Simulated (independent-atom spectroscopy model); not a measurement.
# TiBe2: spectra and optical constants from atomic data

What would one expect for TiBe2? Wanted: its electron mean free paths, its thin-foil X-ray spectrum, its attenuation of X-rays and its X-ray refractive index.

The numbers are computed with independent-atom spectroscopy model (version 2): independent atoms, textbook formulas over atomic cross sections; no chemical shifts or fine structure; level and line energies, yields and scattering factors come from tables.

## (1) The sample

```
formula          : TiBe2
density          : 3.282 g/cm³ (from a DFT-relaxed cell)
molar mass       : 65.89 g/mol
atoms per volume : 90.0 per nm³
```

```csv
element,atoms (%),mass (%)
Ti,33.3,72.6
Be,66.7,27.4
```

## (2) How far electrons travel

Model: electron mean free paths: inelastic by TPP-2M with the stated gap parameter, elastic and transport from Dirac partial-wave cross sections of free atoms, attenuation length as the inelastic path times 1 - 0.738 albedo.

Settings:

```json
{
  "elements": ["Ti", "Be"],
  "counts": [1, 2],
  "density": 3.282,
  "electron_energy": [100.0, 300.0, 380.0, 500.0, 1000.0, 2000.0, 2210.0, 8000.0],
  "valence_electrons": 8,
  "tpp_gap_parameter": 0.0
}
```

Units: density in g/cm³, electron_energy in eV, tpp_gap_parameter in eV.

The script writes no log. Its result record:

```text
{
  "status": "converged",
  "inelastic [nm]": [0.51954, 0.93102, 1.0905, 1.3218, 2.2172, 3.8355, 4.1583, 12.136],
  "elastic [nm]": [0.255, 0.49853, 0.58562, 0.70475, 1.1405, 1.8813, 2.0282, 5.5676],
  "transport [nm]": [0.71951, 2.3191, 3.144, 4.4652, 11.742, 33.043, 38.599, 308.01],
  "albedo": [0.41931, 0.28645, 0.25752, 0.22841, 0.15883, 0.104, 0.097252, 0.037909],
  "attenuation_length [nm]": [0.35877, 0.7342, 0.88321, 1.099, 1.9573, 3.5411, 3.8598, 11.797],
  "plasmon_energy [eV]": 18.176
}
```

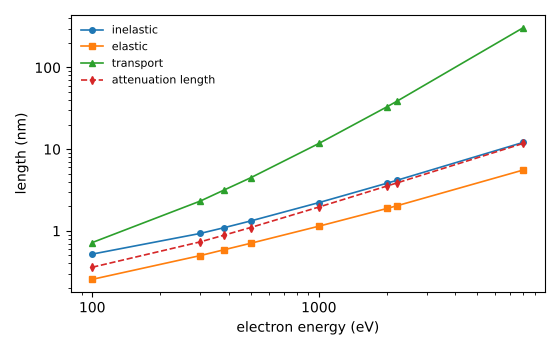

Mean free paths and the attenuation length against electron energy.

## (3) X-ray lines from a thin foil

Model: thin-foil X-ray emission: photons = atoms x relativistic binary-encounter-Bethe cross section (averaged denominator) with Coster-Kronig feeding x tabulated yield and branching; no absorption or detector response; main K, L (from Ca) and M (from Gd) lines over 0.5 percent, close pairs merged.

Settings:

```json
{
  "elements": ["Ti", "Be"],
  "counts": [1, 2],
  "density": 3.282,
  "beam_energy": 80.0,
  "range_end": 10
}
```

Units: density in g/cm³, beam_energy in keV, range_end in keV.

The script writes no log. Its result record:

```text
{
  "status": "converged",
  "line_element": ["Ti", "Ti", "Ti", "Ti", "Ti", "Ti", "Ti"],
  "line_name": ["Ll", "Ln", "La1+2", "Lb1", "Lb3+4", "Ka1+2", "Kb1+3"],
  "line_energy [keV]": [0.3952, 0.4012, 0.4518, 0.4578, 0.5291, 4.5089, 4.9318],
  "line_intensity [% of strongest]": [10.359, 3.6749, 25.277, 9.3516, 3.4625, 100.0, 13.003]
}
```

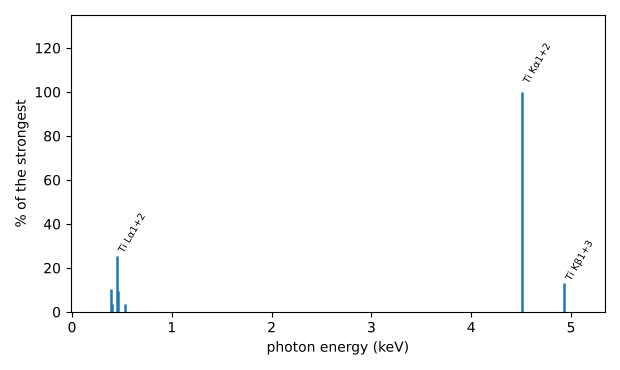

Stick spectrum (EDX); heights are relative areas.

## (4) How far X-rays get

Model: mass attenuation by the mixture rule over the Elam, Ravel and Sieber tables (photoabsorption, coherent and incoherent scattering); narrow-beam half-value layer.

Settings:

```json
{
  "elements": ["Ti", "Be"],
  "counts": [1, 2],
  "density": 3.282,
  "photon_energy": [2.92, 15, 17.48, 30, 40, 59.0, 59.54, 60.6, 300, 511]
}
```

Units: density in g/cm³, photon_energy in keV.

The script writes no log. Its result record:

```text
{
  "status": "converged",
  "mass_attenuation [cm^2/g]": [265.9, 26.151, 16.982, 3.6618, 1.6526, 0.62081, 0.608, 0.58414, 0.10165, 0.079891],
  "half_value_layer [mm]": [0.0079428, 0.080759, 0.12437, 0.57676, 1.278, 3.402, 3.4736, 3.6155, 20.778, 26.435],
  "photo_share [%]": [99.236, 97.865, 97.143, 91.841, 85.393, 69.097, 68.595, 67.608, 2.8019, 0.80793],
  "coherent_share [%]": [0.74673, 1.6848, 2.1324, 4.4378, 6.2021, 8.683, 8.7299, 8.8178, 2.5818, 1.1508],
  "incoherent_share [%]": [0.017656, 0.45034, 0.72497, 3.7211, 8.4046, 22.22, 22.675, 23.574, 94.616, 98.041]
}
```

Linear coefficient and transmission through 1 mm:

```csv
energy (keV),μ/ρ (cm²/g),μ (1/cm),half-value layer (mm),through 1 mm
2.920,266,873,0.00794,< 1e-13
15.00,26.2,85.8,0.0808,1.9e-04
17.48,17.0,55.7,0.124,0.0038
30.00,3.66,12.0,0.577,0.30
40.00,1.65,5.42,1.28,0.58
59.00,0.621,2.04,3.40,0.82
59.54,0.608,2.00,3.47,0.82
60.60,0.584,1.92,3.62,0.83
300.0,0.102,0.334,20.8,0.97
511.0,0.0799,0.262,26.4,0.97
```

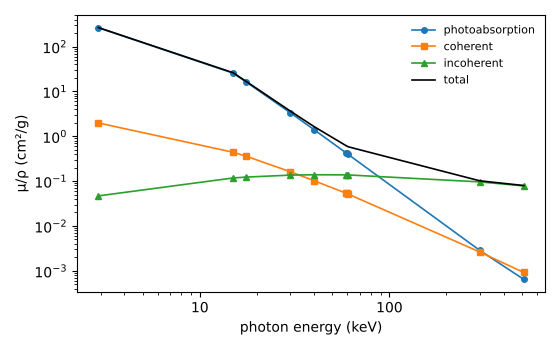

Mass attenuation by process at the energies asked; the lines only join the points, and edges between them don't show.

## (5) X-ray refractive index

Model: refractive index n = 1 - delta + i beta from Henke atomic scattering factors, independent atoms (rough under about 100 eV); 1/e length of the intensity, critical angle sqrt(2 delta) where beta is under 0.3 delta.

Settings:

```json
{
  "elements": ["Ti", "Be"],
  "counts": [1, 2],
  "density": 3.282,
  "photon_energy": [91.84, 183.3, 676.8, 1560.0, 1710.0, 1920.0, 2293.2, 5414.7, 6403.8, 9420.0, 22162.9]
}
```

Units: density in g/cm³, photon_energy in eV.

The script writes no log. Its result record:

```text
{
  "status": "converged",
  "delta": [0.029904, 0.011406, 0.0011951, 0.00025417, 0.00021109, 0.00016682, 0.00011608, 1.9967e-05, 1.4959e-05, 7.0759e-06, 1.2715e-06],
  "beta": [0.0081913, 0.0048625, 0.00053041, 2.9284e-05, 2.097e-05, 1.3718e-05, 7.1352e-06, 2.5118e-06, 1.3818e-06, 3.3087e-07, 1.2022e-08],
  "attenuation_length [um]": [0.13115, 0.1107, 0.27484, 2.1597, 2.7515, 3.7461, 6.0298, 7.2544, 11.15, 31.655, 370.31],
  "critical_angle [deg]": [14.012, "-", "-", 1.2918, 1.1773, 1.0465, 0.87302, 0.36207, 0.31339, 0.21554, 0.091367],
  "electron_density [1/A^3]": 0.89948
}
```

As a table, with the wavelength and the ratio β/δ:

```csv
energy (eV),λ (nm),δ,β,β/δ,1/e length (μm)
91.840,13.50,0.0299,0.00819,0.27,0.131
183.30,6.764,0.0114,0.00486,0.43,0.111
676.80,1.832,0.00120,5.30e-04,0.44,0.275
1560.0,0.7948,2.54e-04,2.93e-05,0.12,2.16
1710.0,0.7251,2.11e-04,2.10e-05,0.099,2.75
1920.0,0.6458,1.67e-04,1.37e-05,0.082,3.75
2293.2,0.5407,1.16e-04,7.14e-06,0.061,6.03
5414.7,0.2290,2.00e-05,2.51e-06,0.13,7.25
6403.8,0.1936,1.50e-05,1.38e-06,0.092,11.2
9420.0,0.1316,7.08e-06,3.31e-07,0.047,31.7
22163,0.05594,1.27e-06,1.20e-08,0.0095,370
```

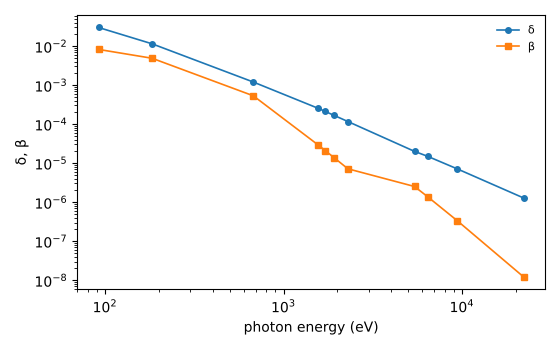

δ and β at the energies asked; the lines only join the points, and edges between them don't show.

## (6) What came out

| quantity | value |
| --- | --- |
| inelastic path at 1000 eV | 2.22 nm |
| attenuation length there | 1.96 nm |
| free-electron plasmon energy | 18.2 eV |
| strongest thin-foil line | Ti Kα1+2, 4.509 keV |
| half-value layer at 2.920 and 511.0 keV | 0.00794 and 26.4 mm |
| δ, β at 22163 eV | 1.27e-06, 1.20e-08 |
| 1/e length at 22163 eV | 370 μm |
| critical angle there | 0.0914° |

**Reading.** At 1000 eV, 95 % of a signal at normal exit comes from the top 5.9 nm (three attenuation lengths). Above that the inelastic path grows about as energy to the power 0.82. In the thin-foil spectrum the strongest is Ti Kα1+2 at 4.509 keV; Ti gives 100 % of the summed signal with 33 % of the atoms. Be shows nothing within the model's range and threshold. Absorption leads at 60.60 keV and Compton scattering from 300.0 keV on. From 91.84 to 22163 eV the 1/e length grows by a factor of 2800. These are estimates from free-atom data; close to edges a real sample differs.
